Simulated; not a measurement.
# C₂H₄OSe: a spread of methods and bases

Aim: run C₂H₄OSe under a spread of inputs, and see what each costs and gives.

Method: the settings change from run to run; program: unnamed code, Gaussian basis.

## Step 1: The relaxed structure

An earlier PBE0-D4 in a triple-zeta def2 set relaxation fixed the geometry.

SMILES `C1OC[Se]1`, 8 atoms, charge 0, spin multiplicity 1.

Atoms are counted from 1 here; the program's logs count them from 0.

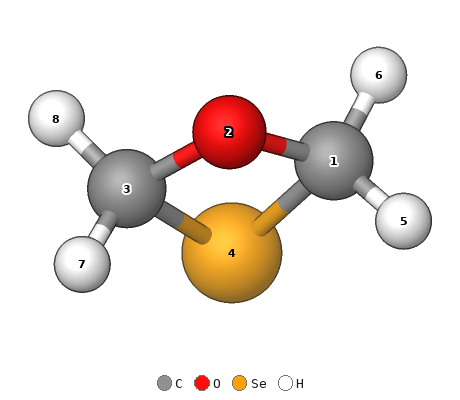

The geometry (carbon grey, oxygen red, selenium orange, hydrogen white); atoms are numbered from 1 in the order of the file.

## Step 2: PBEsol/def2-mTZVPP

Set apart from the defaults: unrestricted orbitals, D3(BJ) with three-body dispersion, the search for lower states set to off.

Contents of in.yaml:

```yaml
crystal:
  periodic: [false, false, false]
  atoms:
    - {symbol: C, position_ang: [-0.481669, 0.949138, -0.249506]}
    - {symbol: O, position_ang: [0.512532, 0.451598, 0.621961]}
    - {symbol: C, position_ang: [0.550324, -0.921623, 0.292912]}
    - {symbol: Se, position_ang: [-0.858582, -0.799876, -1.085630]}
    - {symbol: H, position_ang: [-0.081832, 1.681768, -0.953847]}
    - {symbol: H, position_ang: [-1.337065, 1.356953, 0.293225]}
    - {symbol: H, position_ang: [1.519361, -1.220819, -0.112256]}
    - {symbol: H, position_ang: [0.268931, -1.554340, 1.137340]}
basis:
  gaussian: {orbitals: def2-mTZVPP}
magnetization: {spin_polarized: true, initial_magnetization: 0}
hamiltonian: {xc: {name: PBEsol}, dispersion: d3bjatm}
scf: {lower_state_search: off}
output: {forces: true}
```

Launch:

```console
$ dft run in.yaml --threads 2 --pin off --events-out ev --progress --plain --max-ram 4352MiB
```

What it wrote:

```text
Functional definition: PBEsol
  name "PBEsol"
  cite "Perdew et al., Phys. Rev. Lett. 100, 136406 (2008) doi:10.1103/PhysRevLett.100.136406"
  cite "Perdew, Burke & Ernzerhof, Phys. Rev. Lett. 77, 3865 (1996) doi:10.1103/PhysRevLett.77.3865"
  parent pbesol
  exchange = pbesol_x
  correlation = pbesol_c
these checks for a lower state are left out or cut short: stability, starts, cluster_reference, orbital_swaps, neighbouring_geometries, increment
1121 factors; their error is unknown
mean field evaluation 1: about -69453.1012 eV, gradient 4.3e1 eV
mean field evaluation 2: about -69379.0281 eV, gradient 1.2e2 eV
mean field evaluation 4: about -69460.9268 eV, gradient 8.7e0 eV
mean field evaluation 8: about -69461.3575 eV, gradient 2.2e-1 eV
mean field evaluation 16: about -69461.3114 eV, gradient 8.9e-5 eV
mean field -69461.31137790 eV, -2552.6561105700 hartree, gradient 5.5e-6 eV, S^2 0.000000; 0 other end points of the search recorded, 0 dependent functions left out
the calculation of the forces begins
reference -69461.31140861 eV, -2552.6561116985 hartree; 29, 29 occupied and 89, 89 virtual orbitals, 1121 factors
Total energy: -69461.36987763 eV, -2552.6582603955 hartree
Atom 0 at    -0.481669     0.949138    -0.249506 Å, force     0.011388    -0.060418    -0.005201 eV/Å
Atom 1 at     0.512532     0.451598     0.621961 Å, force     0.266810     0.244665     0.336207 eV/Å
Atom 2 at     0.550324    -0.921623     0.292912 Å, force    -0.040418     0.033493    -0.032430 eV/Å
Atom 3 at    -0.858582    -0.799876    -1.085630 Å, force    -0.305920    -0.278704    -0.379194 eV/Å
Atom 4 at    -0.081832     1.681768    -0.953847 Å, force     0.154073     0.270875    -0.277644 eV/Å
Atom 5 at    -1.337065     1.356953     0.293225 Å, force    -0.332579     0.144956     0.206222 eV/Å
Atom 6 at     1.519361    -1.220819    -0.112256 Å, force     0.365757    -0.112857    -0.166382 eV/Å
Atom 7 at     0.268931    -1.554340     1.137340 Å, force    -0.119111    -0.242010     0.318421 eV/Å
Dipole moment:     0.018901     0.016567     0.021178 e Å
Checks for a lower state left out: stability, starts, cluster_reference, orbital_swaps, neighbouring_geometries, increment
```

Wall time 2.2 s (2 threads of Arm Neoverse V2, shared host).

Largest force 0.561 eV/Å, dipole 0.16 D, ⟨S²⟩ 0.000.

## Step 3: LC-wPBE/aug-pcseg-2

in.yaml, as its differences from that of step 2:

```diff
@@ -12,6 +12,4 @@
 basis:
-  gaussian: {orbitals: def2-mTZVPP}
-magnetization: {spin_polarized: true, initial_magnetization: 0}
-hamiltonian: {xc: {name: PBEsol}, dispersion: d3bjatm}
-scf: {lower_state_search: off}
+  gaussian: {orbitals: aug-pcseg-2}
+hamiltonian: {xc: {name: LC-wPBE}}
 output: {forces: true}
```

Launched as before.

What it wrote:

```text
Functional definition: LC-wPBE
  name "LC-wPBE"
  cite "Vydrov & Scuseria, J. Chem. Phys. 125, 234109 (2006) doi:10.1063/1.2409292"
  cite "Heyd & Scuseria, J. Chem. Phys. 120, 7274 (2004) doi:10.1063/1.1668634"
  cite "Ernzerhof & Perdew, J. Chem. Phys. 109, 3313 (1998) doi:10.1063/1.476928"
  cite "Perdew, Burke & Ernzerhof, Phys. Rev. Lett. 77, 3865 (1996) doi:10.1103/PhysRevLett.77.3865"
  parent pbe
  parameter omega = 0.4/bohr
  exchange = pbe_x_sr(omega) + exact_x_lr(omega)
  correlation = pbe_c
1282 factors; their error is unknown
675 factors; integrals over basis functions are off by at most 3.9e-5 eV
mean field evaluation 1: about -69523.2755 eV, gradient 3.9e1 eV
mean field evaluation 2: about -69523.3766 eV, gradient 3.9e1 eV
mean field evaluation 4: about -69525.9857 eV, gradient 1.7e0 eV
mean field evaluation 8: about -69525.9948 eV, gradient 7.6e-2 eV
mean field evaluation 16: about -69525.9346 eV, gradient 9.5e-5 eV
mean field -69525.93463380 eV, -2555.0309714209 hartree, gradient 2.9e-5 eV, S^2 0.000000; 0 other end points of the search recorded, 0 dependent functions left out
the calculation of the forces begins
reference -69525.93463380 eV, -2555.0309714212 hartree; 29, 29 occupied and 260, 260 virtual orbitals, 1282 factors
Total energy: -69525.93463380 eV, -2555.0309714212 hartree
Atom 0 at    -0.481669     0.949138    -0.249506 Å, force    -0.155181    -0.197620    -0.207547 eV/Å
Atom 1 at     0.512532     0.451598     0.621961 Å, force    -0.035490    -0.032670    -0.045156 eV/Å
Atom 2 at     0.550324    -0.921623     0.292912 Å, force    -0.196375    -0.122946    -0.229198 eV/Å
Atom 3 at    -0.858582    -0.799876    -1.085630 Å, force     0.366460     0.333942     0.454524 eV/Å
Atom 4 at    -0.081832     1.681768    -0.953847 Å, force    -0.025283    -0.055808     0.075854 eV/Å
Atom 5 at    -1.337065     1.356953     0.293225 Å, force     0.086459    -0.026784    -0.035422 eV/Å
Atom 6 at     1.519361    -1.220819    -0.112256 Å, force    -0.076026     0.036176     0.049184 eV/Å
Atom 7 at     0.268931    -1.554340     1.137340 Å, force     0.035436     0.065709    -0.062240 eV/Å
Dipole moment:    -0.002107    -0.002658    -0.005158 e Å
```

It took 11 s on 2 threads of Arm Neoverse V2, shared host; peak memory 0.78 GiB.

Largest force 0.673 eV/Å, dipole 0.03 D.

## Step 4: r2SCANh/def2-SVP

Set apart from the defaults: D3(BJ) dispersion, relativity set to none.

in.yaml, as its differences from that of step 3:

```diff
@@ -12,4 +12,3 @@
 basis:
-  gaussian: {orbitals: aug-pcseg-2}
-hamiltonian: {xc: {name: LC-wPBE}}
-output: {forces: true}
+  gaussian: {orbitals: def2-SVP}
+hamiltonian: {xc: {name: r2SCANh}, dispersion: d3bj, pseudopotentials: {relativity: none}}
```

Launched as before.

What it wrote:

```text
Warning: the engine holds no damping parameters fitted to this dispersion correction and functional, so the run takes those fitted to r2scanh beside the three-body term, which d3bj leaves out (hamiltonian.dispersion, under Limitations)
Functional definition: r2SCANh
  name "r2SCANh"
  cite "Bursch, Neugebauer, Ehlert & Grimme, J. Chem. Phys. 156, 134105 (2022) doi:10.1063/5.0086040"
  cite "Furness, Kaplan, Ning, Perdew & Sun, J. Phys. Chem. Lett. 11, 8208 (2020) doi:10.1021/acs.jpclett.0c02405"
  cite "Furness, Kaplan, Ning, Perdew & Sun, J. Phys. Chem. Lett. 11, 9248 (2020) doi:10.1021/acs.jpclett.0c03077"
  parent r2scan
  parameter a = 0.1
  parameter k0 = 0.174
  parameter k1 = 0.065
  parameter a1 = 4.9479
  exchange = (1 - a)*r2scan_x(k0 = k0, k1 = k1, a1 = a1) + a*exact_x
  correlation = r2scan_c
937 factors; integrals over basis functions are off by at most 1.1e-3 eV
mean field evaluation 1: about -69516.4754 eV, gradient 4.0e1 eV
mean field evaluation 2: about -69510.3394 eV, gradient 6.3e1 eV
mean field evaluation 4: about -69520.2565 eV, gradient 1.7e0 eV
mean field evaluation 8: about -69520.3170 eV, gradient 2.2e-1 eV
mean field evaluation 16: about -69520.3171 eV, gradient 2.7e-5 eV
mean field -69520.31710993 eV, -2554.8245312266 hartree, gradient 2.4e-5 eV, S^2 0.000000; 0 other end points of the search recorded, 0 dependent functions left out
reference -69520.31711742 eV, -2554.8245315019 hartree; 29, 29 occupied and 65, 65 virtual orbitals, 937 factors
Total energy: -69520.36042014 eV, -2554.8261228473 hartree
```

Run time: 3.3 s. Hardware: 2 threads of Arm Neoverse V2, shared host.

## Step 5: PBE0-DH/def2-SVP

Set apart from the defaults: charge +1, multiplicity 2, density fitting with def2-universal-jkfit.

in.yaml, as its differences from that of step 4:

```diff
@@ -12,3 +12,6 @@
 basis:
-  gaussian: {orbitals: def2-SVP}
-hamiltonian: {xc: {name: r2SCANh}, dispersion: d3bj, pseudopotentials: {relativity: none}}
+  gaussian: {orbitals: def2-SVP, fitting: {mean_field: def2-universal-jkfit}}
+total_charge: 1
+magnetization: {spin_polarized: true, initial_magnetization: 1}
+hamiltonian: {xc: {name: PBE0-DH}}
+output: {forces: true}
```

Same command.

What it wrote:

```text
Functional definition: PBE0-DH
  name "PBE0-DH"
  cite "Brémond & Adamo, J. Chem. Phys. 135, 024106 (2011) doi:10.1063/1.3604569"
  cite "Perdew, Burke & Ernzerhof, Phys. Rev. Lett. 77, 3865 (1996) doi:10.1103/PhysRevLett.77.3865"
  parameter a = 1/2
  parameter c = 1/8
  exchange = (1 - a)*pbe_x + a*exact_x
  correlation = (1 - c)*pbe_c + c*(mp2_os + mp2_ss)
565 factors; integrals over basis functions are off by at most 2.1e-1 eV
mean field evaluation 1: about -69487.3291 eV, gradient 4.3e1 eV
mean field evaluation 2: about -69487.3289 eV, gradient 4.3e1 eV
mean field evaluation 4: about -69495.5729 eV, gradient 1.2e1 eV
mean field evaluation 8: about -69496.1585 eV, gradient 3.4e-1 eV
mean field evaluation 16: about -69496.1612 eV, gradient 4.2e-4 eV
mean field evaluation 32: about -69496.1612 eV, gradient 2.7e-6 eV
mean field -69496.16120418 eV, -2553.9368180638 hartree, gradient 2.7e-6 eV, S^2 0.757276; 1 other end points of the search recorded, 0 dependent functions left out
12 core orbitals not correlated: weight in the atoms' cores, before any rotation towards them, 1.000 or more for the frozen orbitals, at most 0.000 for the correlated occupied ones
reference -69496.16121801 eV, -2553.9368185719 hartree; 17, 16 occupied and 65, 66 virtual orbitals, 565 factors
second order -22.23341222 eV of doubles, -0.00000000 eV of singles
the calculation of the forces begins
Total energy: -69498.94039454 eV, -2554.0389514254 hartree
Atom 0 at    -0.481669     0.949138    -0.249506 Å, force     1.109662    -0.779079     0.919661 eV/Å
Atom 1 at     0.512532     0.451598     0.621961 Å, force    -0.602517    -0.552555    -0.759386 eV/Å
Atom 2 at     0.550324    -0.921623     0.292912 Å, force    -0.207777     1.609129     0.227212 eV/Å
Atom 3 at    -0.858582    -0.799876    -1.085630 Å, force     0.202907     0.182736     0.244198 eV/Å
Atom 4 at    -0.081832     1.681768    -0.953847 Å, force    -0.013670     0.126358    -0.426527 eV/Å
Atom 5 at    -1.337065     1.356953     0.293225 Å, force    -0.443256     0.016574     0.002521 eV/Å
Atom 6 at     1.519361    -1.220819    -0.112256 Å, force     0.191008    -0.244677    -0.318947 eV/Å
Atom 7 at     0.268931    -1.554340     1.137340 Å, force    -0.236357    -0.358486     0.111268 eV/Å
Dipole moment:    -0.087493    -0.080781    -0.112145 e Å
```

Wall time 11 s (2 threads of Arm Neoverse V2, shared host).

Largest force 1.638 eV/Å, ⟨S²⟩ 0.757.

## Step 6: wB97X-V/cc-pVTZ

in.yaml, as its differences from that of step 5:

```diff
@@ -12,6 +12,4 @@
 basis:
-  gaussian: {orbitals: def2-SVP, fitting: {mean_field: def2-universal-jkfit}}
-total_charge: 1
-magnetization: {spin_polarized: true, initial_magnetization: 1}
-hamiltonian: {xc: {name: PBE0-DH}}
+  gaussian: {orbitals: cc-pVTZ}
+hamiltonian: {xc: {name: wB97X-V}}
 output: {forces: true}
```

Same command.

What it wrote:

```text
Functional definition: wB97X-V
  name "wB97X-V"
  cite "Mardirossian & Head-Gordon, Phys. Chem. Chem. Phys. 16, 9904 (2014) doi:10.1039/C3CP54374A"
  cite "Becke, J. Chem. Phys. 107, 8554 (1997) doi:10.1063/1.475007"
  cite "Vydrov & Van Voorhis, J. Chem. Phys. 133, 244103 (2010) doi:10.1063/1.3521275"
  parameter omega = 0.3/bohr
  parameter cx = 0.167
  parameter cx1 = 0.603
  parameter cx2 = 1.194
  parameter css0 = 0.556
  parameter css1 = -0.257
  parameter cos0 = 1.219
  parameter cos1 = -1.850
  parameter b = 6.0
  parameter c = 0.01
  exchange = spin_sum(e_x_unif_sr(omega)*poly(b97_u_x, 1 - cx, cx1, cx2)) + cx*exact_x_sr(omega) + exact_x_lr(omega)
  correlation = spin_sum(e_c_pw_same_spin*poly(b97_u_same, css0, css1))
      + integral(e_c_pw_opposite_spin*poly(b97_u_opposite, cos0, cos1)) + vv10(b, c)
1146 factors; their error is unknown
239 factors; integrals over basis functions are off by at most 1.7e-5 eV
mean field evaluation 1: about -69527.8037 eV, gradient 3.2e1 eV
mean field evaluation 2: about -69527.9831 eV, gradient 3.2e1 eV
mean field evaluation 4: about -69529.6224 eV, gradient 9.9e-1 eV
mean field evaluation 8: about -69529.8448 eV, gradient 7.6e-2 eV
mean field evaluation 16: about -69529.8448 eV, gradient 6.0e-6 eV
mean field -69529.84478439 eV, -2555.1746668048 hartree, gradient 5.1e-6 eV, S^2 0.000000; 0 other end points of the search recorded, 0 dependent functions left out
the calculation of the forces begins
reference -69529.84478275 eV, -2555.1746667445 hartree; 29, 29 occupied and 160, 160 virtual orbitals, 1146 factors
Total energy: -69529.84478275 eV, -2555.1746667445 hartree
Atom 0 at    -0.481669     0.949138    -0.249506 Å, force    -0.238177     0.055874    -0.224950 eV/Å
Atom 1 at     0.512532     0.451598     0.621961 Å, force     0.162988     0.149097     0.204127 eV/Å
Atom 2 at     0.550324    -0.921623     0.292912 Å, force    -0.037537    -0.307839    -0.119493 eV/Å
Atom 3 at    -0.858582    -0.799876    -1.085630 Å, force     0.083825     0.076369     0.103908 eV/Å
Atom 4 at    -0.081832     1.681768    -0.953847 Å, force    -0.001679     0.006986     0.016028 eV/Å
Atom 5 at    -1.337065     1.356953     0.293225 Å, force     0.013545     0.010948     0.000817 eV/Å
Atom 6 at     1.519361    -1.220819    -0.112256 Å, force     0.000916     0.002283     0.017392 eV/Å
Atom 7 at     0.268931    -1.554340     1.137340 Å, force     0.016119     0.006282     0.002170 eV/Å
Dipole moment:     0.010401     0.008799     0.010559 e Å
```

It took 13 s on 2 threads of Arm Neoverse V2, shared host; peak memory 0.57 GiB.

Largest force 0.332 eV/Å, dipole 0.08 D.

(Continued in part 2 of 2.)
